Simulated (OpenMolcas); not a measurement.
# MoO3: energy and gradient calculation (part 1 of 2)

- system: MoO3, SMILES [O]=[Mo](=[O])=[O]
- method: BHLYP/def2-SVPD, RKS (OpenMolcas 26.06)

The geometry comes from this level: PBE0-D4/def2-TZVP.

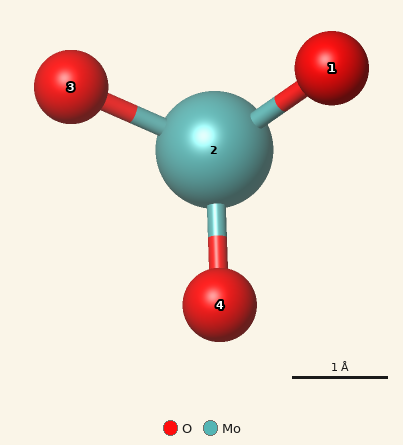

*The structure (ball-and-stick view, seen on its broad side; atoms are numbered from 1 in the order of the input). Sticks mark near contacts.*

Bond lengths as drawn: Mo–O 1.69 Å.

Input:
```
* MoO3 Kohn-Sham DFT

&GATEWAY
  BASLIB=$CurrDir
  COORD
  4
  bohr
  O     -1.82925489    -0.28308097     2.38577923
  Mo    -0.26097118    -0.63589284    -0.37851214
  O      2.84781727    -1.14819759     0.16780768
  O     -0.65233346     1.95322092    -2.21362518
  BASIS=def2-SVPD
  GROUP=NoSym

&SEWARD
  GRIDINPUT
  Grid=UltraFine
  End of Grid

&SCF
  KSDFT=HYB_GGA_XC_BHANDHLYP
  THRESHOLDS=1e-10 1e-07 1e-07 1e-05
  PRORBITALS=1 2

&ALASKA
```

Launched with:
```bash
export MOLCAS_MEM=1860
pymolcas calc.inp > calc.log
```

Log:
```
--- Start Module: gateway ---

                                              &GATEWAY

                       available to each process: 1.9 GB of memory, 1 thread

 Basis Set     1 Label: O.DEF2-SVPD
 Basis set is read from library:.
 basistype.tbl is not found

 Basis Set     2 Label: MO.DEF2-SVPD
 Basis set is read from library:.
 basistype.tbl is not found

 Basis Set     3 Label: O.DEF2-SVPD
 Basis set is read from library:.
 basistype.tbl is not found

++    Symmetry information:
      ---------------------

                    Character Table for C1

                             E
                    a        1  x, y, xy, Rz, z, xz, Ry, yz, Rx, I
--

++    Basis set information:
      ----------------------

      Basis set label: O.DEF2-SVPD.........

      Electronic valence basis set:
      ------------------
      Associated Effective Charge   8.000000 au
      Associated Actual Charge      8.000000 au
      Nuclear Model: Point charge

      Shell  nPrim  nBasis  Cartesian Spherical Contaminant
         s       8       4        X
         p       5       3        X
         d       2       2                 X

      Basis set label: MO.DEF2-SVPD....ECP.....

      Electronic valence basis set:
      ------------------
      Associated Effective Charge  14.000000 au
      Associated Actual Charge     42.000000 au
      Nuclear Model: Point charge

      Shell  nPrim  nBasis  Cartesian Spherical Contaminant
         s       7       5        X
         p       7       4        X
         d       5       2                 X
         f       1       1                 X

      Pseudo Potential specification:
      =======================================

      Number of Core Electrons:  28

      Potential  nTerms
           H       2
         s-H       4
         p-H       4
         d-H       4

      Effective Core Potential specification:
      =======================================

      Basis set label: O.DEF2-SVPD.........

      Electronic valence basis set:
      ------------------
      Associated Effective Charge   8.000000 au
      Associated Actual Charge      8.000000 au
      Nuclear Model: Point charge

      Shell  nPrim  nBasis  Cartesian Spherical Contaminant
         s       8       4        X
         p       5       3        X
         d       2       2                 X
--

++    Molecular structure info:
      -------------------------

                    ************************************************
                    **** Cartesian Coordinates / bohr, angstrom ****
                    ************************************************

     Center  Label                x              y              z                     x              y              z
        1      O1              -1.829255      -0.283081       2.385779             -0.968000      -0.149800       1.262500
        2      MO2             -0.260971      -0.635893      -0.378512             -0.138100      -0.336500      -0.200300
        3      O3               2.847817      -1.148198       0.167808              1.507000      -0.607600       0.088800
        4      O4              -0.652333       1.953221      -2.213625             -0.345200       1.033600      -1.171400

                    ***************************************
                    *    InterNuclear Distances / bohr    *
                    ***************************************

               1 O1            2 MO2           3 O3            4 O4
    1 O1       0.000000
    2 MO2      3.197702        0.000000
    3 O3       5.248126        3.197732        0.000000
    4 O4       5.247924        3.197548        5.247959        0.000000

                    *******************************************
                    *    InterNuclear Distances / angstrom    *
                    *******************************************

               1 O1            2 MO2           3 O3            4 O4
    1 O1       0.000000
    2 MO2      1.692151        0.000000
    3 O3       2.777189        1.692167        0.000000
    4 O4       2.777082        1.692070        2.777100        0.000000
--

            Nuclear Potential Energy            141.66216393 au

--- Stop Module: gateway /rc=_RC_ALL_IS_WELL_ ---

--- Start Module: seward ---

                                              &SEWARD

                       available to each process: 1.9 GB of memory, 1 thread

               SEWARD will generate:
                  Multipole Moment integrals up to order  2
                  Kinetic Energy integrals
                  Nuclear Attraction integrals (point charge)
                  One-Electron Hamiltonian integrals modified with ECP contributions
                  Velocity integrals
                  Pseudo Potential integrals
                  Orbital angular momentum around ( -0.1350  -0.3695  -0.2167 )
                  Velocity quadrupole around ( -0.1350  -0.3695  -0.2167 )
                  Two-Electron Repulsion integrals

                   Integrals are discarded if absolute value <: 1.00E-14
                   Integral cutoff threshold is set to       <: 1.00E-16

            Nuclear Potential Energy            141.66216393 au

      Basis set specifications :
      Symmetry species         a
      Basis functions          103

--- Stop Module: seward /rc=_RC_ALL_IS_WELL_ ---
--- Module seward spent 3 seconds ---

--- Start Module: scf ---

                                                &SCF

                       available to each process: 1.9 GB of memory, 1 thread

 ###############################################################################
 ###     Minimized-density-differences option turned off!                    ###
 ###############################################################################
++    Input section:
      --------------

      Header of the integral files:

      Cartesian coordinates in angstrom:
      -----------------------------------------------------
      No.  Label        X            Y            Z
      -----------------------------------------------------
       1   O1        -0.96800000  -0.14980000   1.26250000
       2   MO2       -0.13810000  -0.33650000  -0.20030000
       3   O3         1.50700000  -0.60760000   0.08880000
       4   O4        -0.34520000   1.03360000  -1.17140000
      -----------------------------------------------------
      Nuclear repulsion energy =  141.66216393
--

++    Orbital specifications:
      -----------------------

      Symmetry species               1
                                     a
      Frozen orbitals                0
      Occupied orbitals             19
      Secondary orbitals            84
      Deleted orbitals               0
      Total number of orbitals     103
      Number of basis functions    103
--

      Molecular charge                           0.000

      Numerical integration parameters
      --------------------------------
      Radial quadrature type:                         MHL
      Size of radial grid:                            99
      Lebedev angular grid:                           41
      Angular grid pruned with the crowding factor:  1.00E+10
                                 and fading factor:  1.00E+01
      Screening threshold for integral computation:   1.00E-11
      Radial quadrature accuracy:                     1.00E-25
      Maximum batch size:                             128
      AO values are stored on disk
      The same grid will be used for all iterations.

      DFT functional specifications
      -----------------------------
      Using Libxc version: 6.2.2
      Please cite the following reference:
      S. Lehtola, C. Steigemann, M. J.T. Oliveira, and M. A.L. Marques.,  SoftwareX 7, 1–5 (2018) doi:10.1016/j.softx.2017.11.002

      * BHandHLYP
        - Defined through Gaussian implementation. doi:

++    Optimization specifications:
      ----------------------------

      SCF Algorithm: Conventional
      D(i)-D(i-1) density differences are used
      Number of density matrices in core                 5
      Maximum number of NDDO SCF iterations            400
      Maximum number of HF SCF iterations              400
      Threshold for SCF energy change             1.00E-10
      Threshold for density matrix                1.00E-07
      Threshold for Fock matrix                   1.00E-07
      Threshold for linear dependence             1.00E-09
      Threshold at which DIIS is turned on        1.50E-01
      Maximum depth in the DIIS procedure                5
      Maximum depth in the BFGS Hessian update          30
      Threshold at which QNR/C2DIIS is turned on  7.50E-02
      Threshold for Norm(delta) (QNR/C2DIIS)      1.00E-05
      All orbitals punched on: SCFORB
--

      Input vectors read from INPORB
      Orbital file label: *Guess orbitals

++ Convergence information
                                   [...]      iterations: Energy and convergence statistics

Iter     Tot. [...]      One-elec.       Two-elec.     Energy      Max Dij or  Max Fij      DNorm      TNorm      AccCon     Time
         Energy          Energy          Energy        Change      Delta Norm                                                in Sec.
   1  -284.813681411  -715.934426353   289.458581013   0.00E+00    6.95E-01*   8.72E+00*    9.53E+00   1.62E+02   None         2.
   2  -284.761338700  -724.920501851   298.496999222   5.23E-02*   3.79E-01*   3.26E-01*    9.91E+00   1.66E+02   EDIIS        1.
   3  -290.624468658  -729.110221249   296.823588662  -5.86E+00*   3.30E-01*   1.68E-01*    6.13E+00   1.63E+02   EDIIS        1.
   4  -293.309824951  -721.830160028   286.858171148  -2.69E+00*   4.01E-01*   1.14E-01*    3.06E+00   1.63E+02   EDIIS        1.
   5  -292.938153843  -727.897525304   293.297207531   3.72E-01*   6.67E-02*   5.74E-02*    1.90E+00   1.63E+02   EDIIS        1.
   6  -293.458269114  -726.123805082   291.003372039  -5.20E-01*   3.06E-02*   1.40E-02*    6.08E-01   1.63E+02   c2DIIS       1.
   7  -293.478786884  -724.813295021   289.672344207  -2.05E-02*   6.72E-02*   1.23E-02*    3.41E-01   1.63E+02   QNRc2DIIS    1.
   8  -293.473301380  -725.286854467   290.151389157   5.49E-03*   4.40E-02*   2.90E-02*    3.28E-01   1.63E+02   QNRc2DIIS    1.
   9  -293.480512358  -725.263308849   290.120632562  -7.21E-03*   1.02E-02*   1.92E-03*    1.84E-01   1.63E+02   QNRc2DIIS    1.
  10  -293.480588290  -725.015802988   289.873050768  -7.59E-05*   8.68E-03*   1.56E-03*    6.07E-02   1.63E+02   QNRc2DIIS    1.
  11  -293.480651783  -725.124040296   289.981224583  -6.35E-05*   9.27E-04*   1.84E-04*    3.76E-02   1.63E+02   QNRc2DIIS    1.
  12  -293.480652376  -725.126197982   289.983381677  -5.93E-07*   3.47E-04*   1.32E-04*    5.03E-03   1.63E+02   QNRc2DIIS    1.
  13  -293.480652669  -725.123543055   289.980726457  -2.93E-07*   1.89E-04*   2.21E-05*    1.91E-03   1.63E+02   QNRc2DIIS    1.
  14  -293.480652667  -725.123735595   289.980918998   1.42E-09*   9.36E-05*   3.58E-05*    7.06E-04   1.63E+02   QNRc2DIIS    1.
  15  -293.480652686  -725.123900223   289.981083607  -1.91E-08*   2.25E-05*   4.01E-06*    3.72E-04   1.63E+02   QNRc2DIIS    1.
  16  -293.480652687  -725.123832367   289.981015750  -5.43E-10*   5.96E-06    6.22E-07*    1.11E-04   1.63E+02   QNRc2DIIS    1.
  17  -293.480652687  -725.123843656   289.981027039  -3.43E-11    2.60E-06    2.76E-07*    2.61E-05   1.63E+02   QNRc2DIIS    1.
  18  -293.480652687  -725.123841988   289.981025371  -4.32E-12    6.26E-07    8.23E-08     1.21E-05   1.63E+02   QNRc2DIIS    1.

       Convergence after  18 Iterations
--

 *****************************************************************************************************************************
 *                                             SCF/KS-DFT Program, Final results                                             *
 *                                                       Final Results                                                       *
 *****************************************************************************************************************************

::    Total KS-DFT energy                            -293.4806526869
      One-electron energy                            -725.1238419875
      Two-electron energy                             289.9810253711
      Nuclear repulsion energy                        141.6621639295
      Kinetic energy (interpolated)                   247.1117135047
      Virial theorem                                    1.1876436310
      Total spin, S(S+1)                                0.0000000000
      Total spin, S                                     0.0000000000
      Max non-diagonal density matrix element           0.0000007110
      Max non-diagonal Fock matrix element              0.0000000442

      All orbitals with orbital energies smaller than  E(LUMO)+0.5 are printed

++    Molecular orbitals:
      -------------------

      Title: RKS-DFT orbitals

      Molecular orbitals for symmetry species 1: a
```

Time and hardware: the OpenMolcas run behind this (4 atoms in its input) took 36 s (wall time) on one thread of Arm Neoverse V1. The host was shared, so the time is rough.
